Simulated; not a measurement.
# Bilayer H-MoWS4: surface electronic structure, part 2 of 4

Wanted: the bands by layer, the work function or ionisation potential, and valence spectra of bilayer H-MoWS4. Spin–orbit coupling is left out of the bands unless a step names it.

DFT, PBEsol, plane-wave PAW, default files, scalar-relativistic.

So far. Step 2 (The crystal that the slab is cut from): The largest force, 0.16 eV/Å, shows that the atoms would still move at this level, mesh and basis. At -2.3 GPa the cell is away from the equilibrium volume of this level: left free, it would shrink.

## 3. Relaxation

System of this step: MoWS4. The cell holds 6 atoms: 4 S, 1 Mo and 1 W. Cell: a = 3.184 Å, b = 3.184 Å, c = 24.631 Å, α = 90.0°, β = 90.0°, γ = 120.0°. It derives from MoWS4. How the cell was made: sheets cut from a layered crystal; 2 sheets. Regions: L1, 1 atom (1 S); L2, 1 atom (1 Mo); L3, 1 atom (1 S); rest, 3 atoms (2 S and 1 W). Vacuum lies along c.

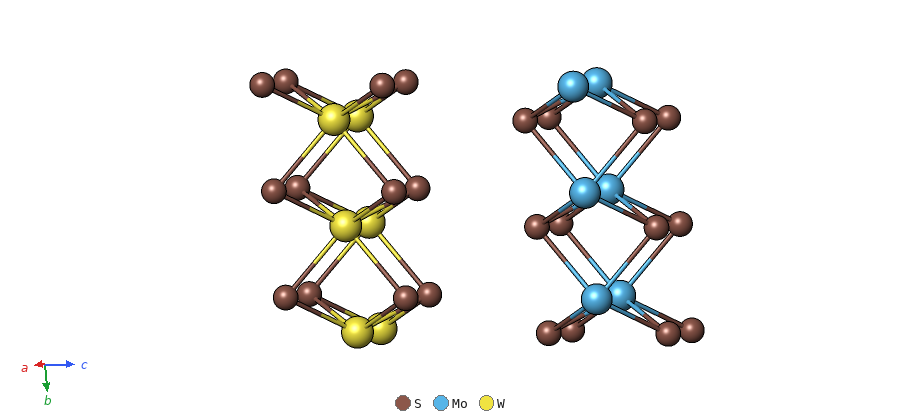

The cell of this step (sulfur brown, molybdenum blue, tungsten yellow). 2×3×1 cells are drawn.

Levels and vacuum steps follow bond lengths, so the atoms are relaxed first. A dipole correction cancels the field between unlike faces. A dispersion term is on, which sets the spacing of the sheets.

input.yaml

```yaml
crystal:
  lattice:
    - [3.184480303, 0.0, 0.0]
    - [-1.592240152, 2.75784084, 0.0]
    - [0.0, 0.0, 24.6307773745]
  atoms:
    - { symbol: S, position: [0.333333333, 0.666666667, 0.695502911] }
    - { symbol: Mo, position: [0.666666667, 0.333333333, 0.632499265] }
    - { symbol: S, position: [0.333333333, 0.666666667, 0.569460258] }
    - { symbol: S, position: [0.666666667, 0.333333333, 0.431082538] }
    - { symbol: W, position: [0.333333333, 0.666666667, 0.367793983] }
    - { symbol: S, position: [0.666666667, 0.333333333, 0.304497089] }
kpoints:
  mp_grid: { grid: [12, 12, 1] }
scf:
  occupations: { method: fermi_dirac, width: 0.02 }
  n_extra_bands: 8
hamiltonian:
  xc: pbesol
  pseudopotentials: { kind: paw }
  dispersion: d3bj
output:
  forces: true
  write_potential: true
  volumetric_format: []
efield:
  axis: 3
  dipole_correction: true
relax:
  f_tol: 0.03
  max_steps: 45
  cell: { fix: [c, alpha, beta] }
```

Started as:

```sh
dft run input.yaml --threads 2 --pin off --max-ram 4096MiB --backend cpu --events-out ev --progress --plain --runs-dir out
```

Numbers of over 12 decimals in the logs are rounded to 6 here.

What it wrote:

```text
[...]
Crystal: 6 atoms, lattice volume = 216.315 Å³
Basis set: ecut = 420 eV, 4283 PW (Γ), exchange–correlation on 48×48×360 points (8 copies of the dense FFT grid, shifted against one another)
Bands: 34, of which v1, the nominal top of the filled ones, is band 26 counted from 1 (25 counted from 0)
Symmetry: 6 space group operations
[...]
k-points: 19 of 144 (time reversal used)
[...]
SCF iter   1: F=—  HF=-18700.956715 eV  |F-HF|=—  |Δ(HF+E_count)|=         —  Δρ=5.83e-3  dr2=1.64e-1  ethr=1.77e-3  p=-0.012 e·Å  D=-1.01e-2 V/Å  ΔV_dip=0.25 eV  dr2_dipole=8.43e-4  V_vac-E_F(+/−)=5.20/4.95 eV  ⟨swp⟩=10.9  Hψ=3696  notcnv=0
efield: sawtooth ramp at fractional position 0.9500 (placed from the atoms, in the widest stretch of the axis that holds none; the zero of the levels goes with the place), width 0.1000; the density the first Hamiltonian is built on has a dipole p = -0.012 e·Å; the dipole correction subtracts the counter field D = -1.01e-2 V/Å, which shifts the + side's vacuum level by +0.25 eV against the − side's; the planar-averaged density in the ramp window peaks in size at 6.2e-5 e/Å³
[...]
SCF iter   2: F=—  HF=-18701.059296 eV  |F-HF|=—  |Δ(HF+E_count)|=   1.03e-1  Δρ=8.61e-3  dr2=9.58e-1  ethr=3.16e-4  p=0.010 e·Å  D=8.71e-3 V/Å  ΔV_dip=-0.21 eV  dr2_dipole=2.95e-3  V_vac-E_F(+/−)=4.98/5.20 eV  ⟨swp⟩=4.3  Hψ=1559  notcnv=0  defer=21  recentre
[...]
SCF iter  11: F=-18700.943949 eV  HF=-18700.943949 eV  |F-HF|=2.01e-8  |Δ(HF+E_count)|=   1.41e-7  Δρ=2.98e-6  dr2=1.39e-8  ethr=1.92e-10  p=-0.001 e·Å  D=-8.92e-4 V/Å  ΔV_dip=0.02 eV  dr2_dipole=1.28e-12  V_vac-E_F(+/−)=4.96/4.94 eV  ⟨swp⟩=11.2  Hψ=4888  notcnv=0
SCF 1 converged in 11 iterations: F = -18700.943949 eV  dr2 = 1.39e-8
[...]
relax step   1: F+E_penalty+E_count = -18700.94394916 eV  Δ(F+E_penalty+E_count) = +0.000e0 eV  max|allowed force component| = 2.278e-1 eV/Å  Δτ_max = 0.0000 Å  P = -2.786 GPa  Ω = 216.315 Å³  fix = [c, alpha, beta]  reactions: c -1.617 GPa  (11 SCF iters, dr2 threshold 1.00e-7 eV, accepted)
Crystal: 6 atoms, lattice volume = 198.949 Å³
Basis set: ecut = 420 eV, 3839 PW (Γ), exchange–correlation on 48×48×360 points (8 copies of the dense FFT grid, shifted against one another)
[...]
iter 1 solved again at ethr=6.89e-4 eV; its pass at ethr=3.10e-3 eV (dr2=3.58e-1 eV) is discarded
SCF iter   1: F=—  HF=-18701.087811 eV  |F-HF|=—  |Δ(HF+E_count)|=         —  Δρ=1.31e-2  dr2=3.61e-1  ethr=6.89e-4  p=-0.001 e·Å  D=-8.92e-4 V/Å  ΔV_dip=0.02 eV  dr2_dipole=1.67e-4  V_vac-E_F(+/−)=5.28/5.26 eV  ⟨swp⟩=1.6  Hψ=4328  notcnv=0
efield: sawtooth ramp at fractional position 0.9500 (handed on by an earlier solve), width 0.1000; the density the first Hamiltonian is built on has a dipole p = -0.001 e·Å; the dipole correction subtracts the counter field D = -8.92e-4 V/Å, which shifts the + side's vacuum level by +0.02 eV against the − side's; the planar-averaged density in the ramp window peaks in size at 3.3e-6 e/Å³
[...]
SCF iter   2: F=—  HF=-18701.227055 eV  |F-HF|=—  |Δ(HF+E_count)|=   1.39e-1  Δρ=1.04e-2  dr2=2.21e0  ethr=6.89e-4  p=-0.011 e·Å  D=-9.60e-3 V/Å  ΔV_dip=0.24 eV  dr2_dipole=3.44e-3  V_vac-E_F(+/−)=4.12/3.88 eV  ⟨swp⟩=4.2  Hψ=1346  notcnv=0  recentre
[...]
SCF iter  12: F=-18701.009935 eV  HF=-18701.009935 eV  |F-HF|=2.75e-7  |Δ(HF+E_count)|=   1.46e-7  Δρ=5.97e-6  dr2=2.93e-7  ethr=1.15e-9  p=-0.001 e·Å  D=-1.33e-3 V/Å  ΔV_dip=0.03 eV  dr2_dipole=1.01e-11  V_vac-E_F(+/−)=4.95/4.92 eV  ⟨swp⟩=10.7  Hψ=5438  notcnv=0
SCF 2 converged in 12 iterations: F = -18701.009935 eV  dr2 = 2.93e-7
relax step   2: F+E_penalty+E_count = -18701.00993495 eV  Δ(F+E_penalty+E_count) = -6.599e-2 eV  max|allowed force component| = 4.008e-1 eV/Å  Δτ_max = 0.1948 Å  P = +0.833 GPa  Ω = 198.949 Å³  energy of the carried Pulay correction = +1.050e-3 eV  fix = [c, alpha, beta]  reactions: c -2.539 GPa  (12 SCF iters, dr2 threshold 6.00e-7 eV, accepted)
Crystal: 6 atoms, lattice volume = 206.808 Å³
Basis set: ecut = 420 eV, 4007 PW (Γ), exchange–correlation on 48×48×360 points (8 copies of the dense FFT grid, shifted against one another)
[...]
SCF iter  12: F=-18701.131534 eV  HF=-18701.131534 eV  |F-HF|=1.58e-7  |Δ(HF+E_count)|=   1.35e-8  Δρ=8.10e-6  dr2=2.03e-7  ethr=1.15e-9  p=-0.002 e·Å  D=-2.02e-3 V/Å  ΔV_dip=0.05 eV  dr2_dipole=3.61e-10  V_vac-E_F(+/−)=4.78/4.73 eV  ⟨swp⟩=12.3  Hψ=5357  notcnv=0
SCF 3 converged in 12 iterations: F = -18701.131534 eV  dr2 = 2.03e-7
relax step   3: F+E_penalty+E_count = -18701.13153350 eV  Δ(F+E_penalty+E_count) = -1.216e-1 eV  max|allowed force component| = 1.081e-1 eV/Å  Δτ_max = 0.1932 Å  P = -0.253 GPa  Ω = 206.808 Å³  energy of the carried Pulay correction = +5.641e-4 eV  fix = [c, alpha, beta]  reactions: c -0.618 GPa  (12 SCF iters, dr2 threshold 6.00e-7 eV, accepted)
[...]
relax step   4: F+E_penalty+E_count = -18701.13213468 eV  Δ(F+E_penalty+E_count) = -6.012e-4 eV  max|allowed force component| = 5.827e-2 eV/Å  Δτ_max = 0.0547 Å  P = +0.027 GPa  Ω = 207.006 Å³  energy of the carried Pulay correction = +5.521e-4 eV  fix = [c, alpha, beta]  reactions: c +0.043 GPa  (10 SCF iters, dr2 threshold 6.00e-7 eV, accepted)
[...]
relax step   5: F+E_penalty+E_count = -18701.13336185 eV  Δ(F+E_penalty+E_count) = -1.227e-3 eV  max|allowed force component| = 2.398e-2 eV/Å  Δτ_max = 0.0247 Å  P = +0.069 GPa  Ω = 207.102 Å³  energy of the carried Pulay correction = +5.463e-4 eV  fix = [c, alpha, beta]  reactions: c +0.108 GPa  (9 SCF iters, dr2 threshold 2.12e-7 eV, accepted)
[...]
SCF iter   9: F=-18701.132839 eV  HF=-18701.132839 eV  |F-HF|=5.46e-11  |Δ(HF+E_count)|=    0.00e0  Δρ=1.12e-7  dr2=5.76e-11  ethr=1.00e-12  p=-0.002 e·Å  D=-2.12e-3 V/Å  ΔV_dip=0.05 eV  dr2_dipole=7.07e-13  V_vac-E_F(+/−)=4.74/4.69 eV  ⟨swp⟩=8.6  Hψ=3786  notcnv=0
SCF 6 converged in 9 iterations: F = -18701.132839 eV  dr2 = 5.76e-11
relax step   6: F+E_penalty+E_count = -18701.13283903 eV  Δ(F+E_penalty+E_count) = +5.228e-4 eV  max|allowed force component| = 2.418e-2 eV/Å  Δτ_max = 0.0000 Å  P = +0.069 GPa  Ω = 207.102 Å³  fix = [c, alpha, beta]  reactions: c +0.109 GPa  stress off target by 4.87e-2 GPa on what of the cell is left free  SCF on the basis re-selected at this cell (its energy is not comparable with the rows above)  (9 SCF iters)
basis re-selected at this cell: Δ(F+E_penalty+E_count) = +5.228e-4 eV, ΔP = +0.000 GPa vs the last step (what re-selecting the basis moved, of the pressure what is left beyond the Pulay correction that the steps carried, after the strain that the cell walked since its last selection, with what the two solves' SCF thresholds leave and, on support functions, any second-order correction that the steps lacked; it is no m [...]
SCF converged after 9 iterations
Free energy (F): -18701.132839 eV
[...]
Internal energy: -18701.132839 eV  (E = F + TS)
E sigma→0 (E₀):  -18701.132839 eV
Fermi energy:    3.729746 eV
Dipole field:    D = -0.002119 V/Å  (p = -0.002425 e·Å, saw-weighted, corrected)
Work function:   Φ+ = 4.7409 eV   Φ− = 4.6887 eV
Levels:          The Fermi level and band energies are counted from a zero that moves with the ramp; work functions are not
[...]
--- Forces (eV/Å), atoms counted from 1 ---
  atom   1  S      0.00000000    -0.00000000     0.02418285
  atom   2  Mo     0.00000000    -0.00000000    -0.00082839
  atom   3  S     -0.00000000     0.00000000    -0.02015288
  atom   4  S      0.00000000     0.00000000     0.02065670
  atom   5  W      0.00000000    -0.00000000    -0.00002427
  atom   6  S      0.00000000     0.00000000    -0.02383340
  max |Σ_I F_I| component: 6.15e-7 eV/Å
--- Stress (GPa, compression-positive) ---
        0.048742       0.000000       0.000000
        0.000000       0.048742       0.000000
        0.000000       0.000000       0.108655
  P = ⅓ Tr σ = 0.0687 GPa (0.687 kbar)
--- Band table (eV; the first three rows and the last of 19) ---
  k-point 0: bands = [... 22 lower, 1.1955, 1.1955, 2.2106, 3.2095, 5.4554, 5.4554, 5.6783, 5.6783, ... 4 higher]
  k-point 1: bands = [... 22 lower, 1.2271, 1.5843, 2.2058, 3.0143, 5.3286, 5.4555, 5.5369, 5.6308, ... 4 higher]
  k-point 2: bands = [... 22 lower, 1.1605, 1.6208, 2.0818, 2.4195, 4.9012, 5.1795, 5.2573, 5.3990, ... 4 higher]
  k-point 18: bands = [... 22 lower, 0.3505, 0.3540, 2.4744, 2.7169, 4.4196, 4.7741, 5.2355, 6.1596, ... 4 higher]
--- Relaxed structure (5 steps of the walk, 5 accepted, 1 SCFs on fresh bases) ---
  F+E_penalty+E_count = -18701.13283903 eV   max|allowed force component| = 2.418e-2 eV/Å   (the final SCF, on the basis selected at the relaxed cell)
  cell:  # Å, volume = 207.1021 Å³
    - [3.115931, 2.8246112405868953e-10, 0]
    - [-1.557966, 2.698476, 0]
    - [0, 0, 24.6307773745]
  atoms:
    - { symbol: S, position: [0.333333, 0.666667, 0.682854] }
    - { symbol: Mo, position: [0.666667, 0.333333, 0.619446] }
    - { symbol: S, position: [0.333333, 0.666667, 0.556064] }
    - { symbol: S, position: [0.666667, 0.333333, 0.444678] }
    - { symbol: W, position: [0.333333, 0.666667, 0.380831] }
    - { symbol: S, position: [0.666667, 0.333333, 0.316963] }
```

Run time: 15 min. Hardware: 2 threads of Arm Neoverse N1, shared host; peak memory 0.6 GiB; 2.9 min of CPU time.

Relaxation path:

| step | energy less that of the first step (eV) | largest force component (eV/Å) | pressure (GPa) | volume (Å³) |
| --- | --- | --- | --- | --- |
| 1 | 0.0000 | 0.2278 | -2.79 | 216.31 |
| 2 | -0.0660 | 0.4008 | 0.83 | 198.95 |
| 3 | -0.1876 | 0.1081 | -0.25 | 206.81 |
| 4 | -0.1882 | 0.0583 | 0.03 | 207.01 |
| 5 | -0.1894 | 0.0240 | 0.07 | 207.10 |
| 6* | -0.1889 | 0.0242 | 0.07 | 207.10 |

Relaxation steps marked * repeat the geometry before them on a plane-wave basis chosen anew for their cell, so energy and pressure can jump there.

Forces are held to the 6 operations that the run works with; a distortion that breaks them can't arise in this run.

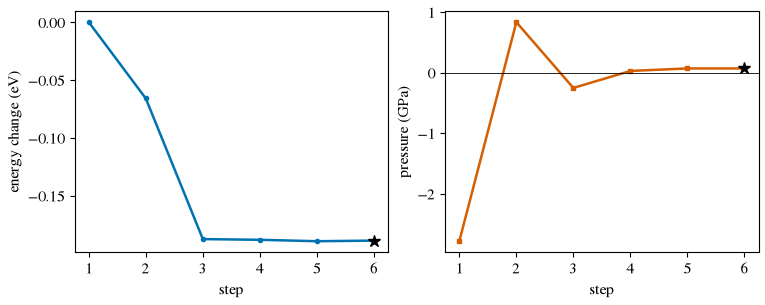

Energy and pressure along the relaxation. Stars mark steps on a basis chosen anew.

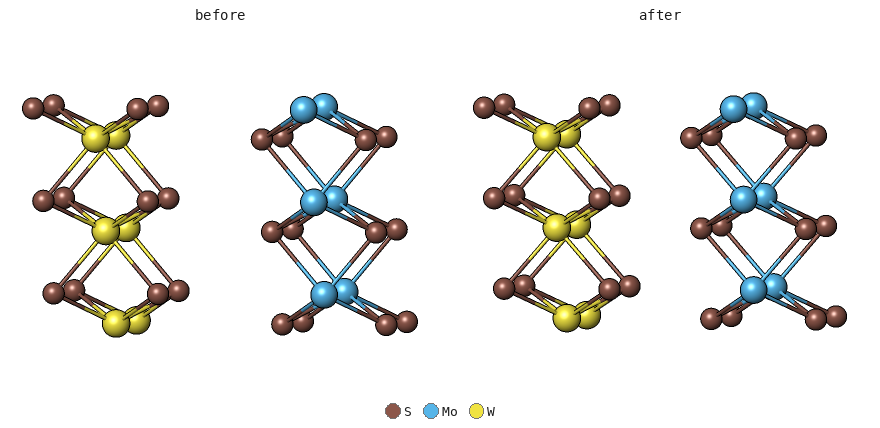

Before and after, at one scale.

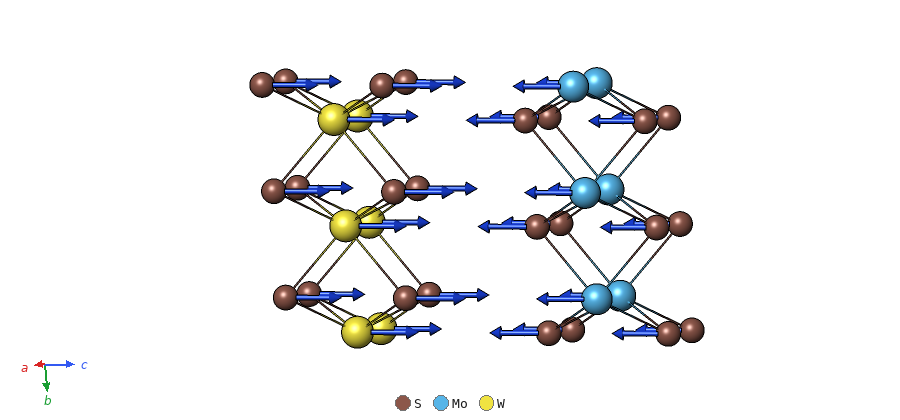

Displacements in the relaxation, exaggerated, measured against the changing cell; the longest in the cell stands for 0.33 Å. 2×3×1 cells are drawn.

| cell as run | before | after | change |
| --- | --- | --- | --- |
| a (Å) | 3.184 | 3.116 | -2.2 % |
| b (Å) | 3.184 | 3.116 | -2.2 % |

The atoms that moved most (Å, along periodic axes as changes of fractional coordinates times the final cell, across vacuum about the mean position):

| atom | dx | dy | dz | length |
| --- | --- | --- | --- | --- |
| S4 | 0.000 | 0.000 | 0.335 | 0.335 |
| S3 | 0.000 | 0.000 | -0.330 | 0.330 |
| Mo2 | 0.000 | 0.000 | -0.322 | 0.322 |
| W5 | 0.000 | 0.000 | 0.321 | 0.321 |
| S1 | 0.000 | 0.000 | -0.312 | 0.312 |
| S6 | 0.000 | 0.000 | 0.307 | 0.307 |

Final coordinates:

```xyz
6
Lattice="3.1159 0.0000 0.0000 -1.5580 2.6985 0.0000 0.0000 0.0000 24.6308" Properties=species:S:1:pos:R:3
S     0.0000    1.7990   16.8192
Mo    1.5580    0.8995   15.2574
S     0.0000    1.7990   13.6963
S     1.5580    0.8995   10.9528
W     0.0000    1.7990    9.3802
S     1.5580    0.8995    7.8070
```

This step gave:

| Property | Result |
| --- | --- |
| free energy | -18701.1328 eV |
| Fermi energy | 3.730 eV |
| symmetry operations | 6 |
| pressure | 0.06871 GPa |
| gap on the k-mesh | 1.076 eV |
| ionisation potential, upper face | 5.261 eV |
| upper vacuum level less the lowest empty level (Kohn–Sham affinity) | 4.185 eV |
| ionisation potential, lower face | 5.209 eV |

The relaxation ends with a largest force component of 0.024 eV/Å.

## 4. Layer-resolved bands, DOS and potential

The main run: bands along the zone's path, each state's share in the top and middle regions, the DOS and the planar potential.

input.yaml

```yaml
crystal:
  lattice:
    - [3.1159313288, 3.0e-10, 0.0]
    - [-1.5579656647, 2.6984756871, 0.0]
    - [0.0, 0.0, 24.6307773745]
  atoms:
    - { symbol: S, position: [0.3333333333, 0.6666666667, 0.6828535959] }
    - { symbol: Mo, position: [0.6666666667, 0.3333333333, 0.6194463207] }
    - { symbol: S, position: [0.3333333333, 0.6666666667, 0.556064295] }
    - { symbol: S, position: [0.6666666667, 0.3333333333, 0.4446783409] }
    - { symbol: W, position: [0.3333333333, 0.6666666667, 0.3808305893] }
    - { symbol: S, position: [0.6666666667, 0.3333333333, 0.3169629023] }
kpoints:
  mp_grid: { grid: [12, 12, 1] }
scf:
  occupations: { method: fermi_dirac, width: 0.02 }
  n_extra_bands: 8
hamiltonian:
  xc: pbesol
  pseudopotentials: { kind: paw }
output:
  forces: true
  write_potential: true
  volumetric_format: []
  efg: { contact_densities: true }
  dos:
    projected: true
    de: 0.05
    e_range: [-30, 12]
    method: { smearing: { sigma: 0.12, scheme: gaussian } }
  eigenstates:
    kpoints:
      - [0.33333333, 0.33333333, 0.0]
      - [0.31666667, 0.31666667, 0.0]
      - [0.3, 0.3, 0.0]
      - [0.28333333, 0.28333333, 0.0]
      - [0.26666667, 0.26666667, 0.0]
      - [0.25, 0.25, 0.0]
      # [... 40 more points ...]
      - [0.36666667, 0.26666667, 0.0]
      - [0.35, 0.3, 0.0]
    e_range: [-8.0, 6.0]
    unfold:
      supercell_matrix: [[1, 0, 0], [0, 1, 0], [0, 0, 1]]
      layers:
        axis: 3
        edges: [0.142099, 0.39902, 0.452738, 0.547262, 0.60098, 0.857901]
efield:
  axis: 3
  dipole_correction: true
```

What it wrote:

```text
[...]
Mo, W: output.efg is read without spin–orbit coupling, which moves field gradients at and beside such atoms by some per cent and up to a factor of two; PAW files take it under magnetization.noncollinear and magnetization.spin_orbit
[...]
Crystal: 6 atoms, lattice volume = 207.102 Å³
Basis set: ecut = 420 eV, 4031 PW (Γ), exchange–correlation on 48×48×360 points (8 copies of the dense FFT grid, shifted against one another)
Bands: 34, of which v1, the nominal top of the filled ones, is band 26 counted from 1 (25 counted from 0)
Symmetry: 6 space group operations
[...]
k-points: 19 of 144 (time reversal used)
[...]
SCF iter   1: F=—  HF=-18699.181028 eV  |F-HF|=—  |Δ(HF+E_count)|=         —  Δρ=5.77e-3  dr2=1.40e-1  ethr=1.77e-3  p=-0.006 e·Å  D=-5.38e-3 V/Å  ΔV_dip=0.13 eV  dr2_dipole=2.10e-4  V_vac-E_F(+/−)=4.88/4.75 eV  ⟨swp⟩=11.5  Hψ=3924  notcnv=0
[...]
SCF iter  11: F=-18699.171757 eV  HF=-18699.171757 eV  |F-HF|=2.68e-9  |Δ(HF+E_count)|=   1.03e-7  Δρ=4.56e-6  dr2=3.70e-8  ethr=1.92e-10  p=-0.002 e·Å  D=-2.12e-3 V/Å  ΔV_dip=0.05 eV  dr2_dipole=1.20e-9  V_vac-E_F(+/−)=4.74/4.69 eV  ⟨swp⟩=18.5  Hψ=5802  notcnv=0
SCF 1 converged in 11 iterations: F = -18699.171757 eV  dr2 = 3.70e-8
[...]
NSCF: frozen V_eff on 48 k-points
efield: sawtooth ramp at fractional position 0.9499 (kept from the solve that this one continues, or follows in the run), width 0.1000; the density the first Hamiltonian is built on has a dipole p = -0.002 e·Å; the dipole correction subtracts the counter field D = -2.12e-3 V/Å, which shifts the + side's vacuum level by +0.05 eV against the − side's; the planar-averaged density in the ramp window peaks in size at 2.1e-6 e/Å³
SCF converged after 11 iterations
Free energy (F): -18699.171757 eV
[...]
Internal energy: -18699.171757 eV  (E = F + TS)
E sigma→0 (E₀):  -18699.171757 eV
Fermi energy:    3.729801 eV
Dipole field:    D = -0.002162 V/Å  (p = -0.002474 e·Å, saw-weighted, corrected)
Work function:   Φ+ = 4.7414 eV   Φ− = 4.6882 eV
[...]
--- Forces (eV/Å), atoms counted from 1 ---
  atom   1  S     -0.00000000     0.00000000     0.10115213
  atom   2  Mo    -0.00000000     0.00000000     0.09835336
  atom   3  S     -0.00000000     0.00000000     0.01504046
  atom   4  S      0.00000000    -0.00000000    -0.01608387
  atom   5  W     -0.00000000     0.00000000    -0.10017839
  atom   6  S      0.00000000    -0.00000000    -0.09830280
  max |Σ_I F_I| component: 1.91e-5 eV/Å
--- PAW observables at the nuclei: V_zz in 10²¹ V/m², potentials from the cell's mean, atoms counted from 1 ---
  atom   1  S  V_zz =    -5.815799   η = 0.0000   by run symmetry: allowed
            electrostatic potential = -1628.618912 V   contact ρ = 19703.985784 e/Å³
  atom   2  Mo V_zz =    -7.377663   η = 0.0000   by run symmetry: allowed
            electrostatic potential = -6343.313712 V   contact ρ = 594306.102121 e/Å³
  atom   3  S  V_zz =    -4.991943   η = 0.0000   by run symmetry: allowed
            electrostatic potential = -1628.587678 V   contact ρ = 19704.323632 e/Å³
  atom   4  S  V_zz =    -3.980714   η = 0.0000   by run symmetry: allowed
            electrostatic potential = -1628.623629 V   contact ρ = 19703.639441 e/Å³
  atom   5  W  V_zz =   -16.872124   η = 0.0000   by run symmetry: allowed
            electrostatic potential = -14796.395635 V   contact ρ = 8810865.207340 e/Å³
  atom   6  S  V_zz =    -4.748440   η = 0.0000   by run symmetry: allowed
            electrostatic potential = -1628.657994 V   contact ρ = 19703.246336 e/Å³
--- Band table (eV; the first three rows and the last of 19) ---
  k-point 0: bands = [... 22 lower, 1.1956, 1.1956, 2.2106, 3.2095, 5.4555, 5.4555, 5.6783, 5.6783, ... 4 higher]
  k-point 1: bands = [... 22 lower, 1.2272, 1.5843, 2.2058, 3.0143, 5.3286, 5.4555, 5.5370, 5.6309, ... 4 higher]
  k-point 2: bands = [... 22 lower, 1.1606, 1.6209, 2.0819, 2.4195, 4.9013, 5.1795, 5.2573, 5.3991, ... 4 higher]
  k-point 18: bands = [... 22 lower, 0.3506, 0.3541, 2.4745, 2.7170, 4.4196, 4.7742, 5.2355, 6.1597, ... 4 higher]
```

Elapsed: 4.3 min, on 2 threads; peak memory 0.58 GiB.

Numbers from this step:

* free energy: -18699.1718 eV
* zero of energy: valence-band maximum
* share of occupied states in no projected shell: 0.0123 of the occupied states in the window

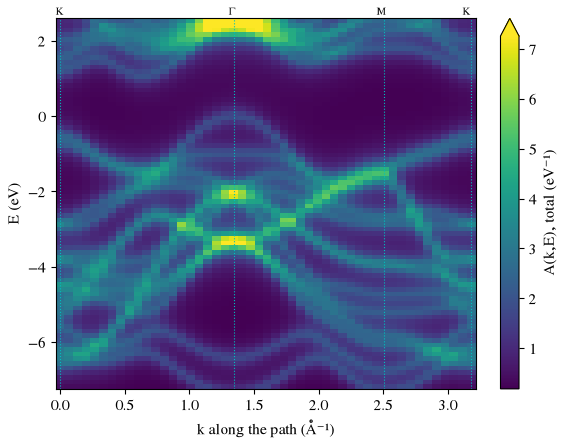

A(k,E), total over k along the path and E. Zero: valence-band maximum.

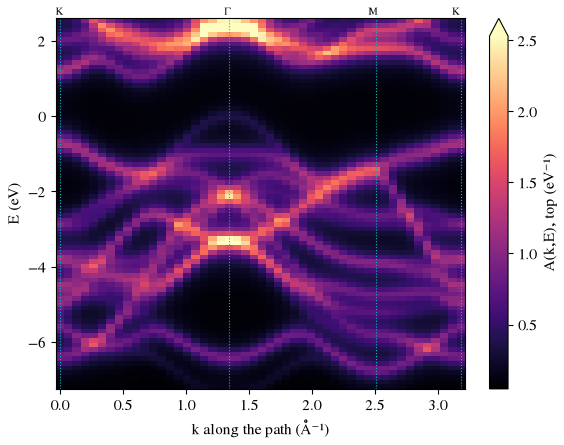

A(k,E), top over k along the path and E. Zero: valence-band maximum.

(Part 2 of 4 ends here.)

[Logs are printed without paths, hosts, clocks, repeated set-up lines and the standing remarks that a program may print on its own settings, such as how far it seeks lower states.]

[Hosts, paths, dates, database ids (printed as entryN), source tags and the programs' standing remarks are cut or masked in the printed files.]

[Maps of the electrostatic potential energy from the program leave out the sawtooth potential of an applied field or a dipole correction, so their vacuum need not be flat; work functions include it.]
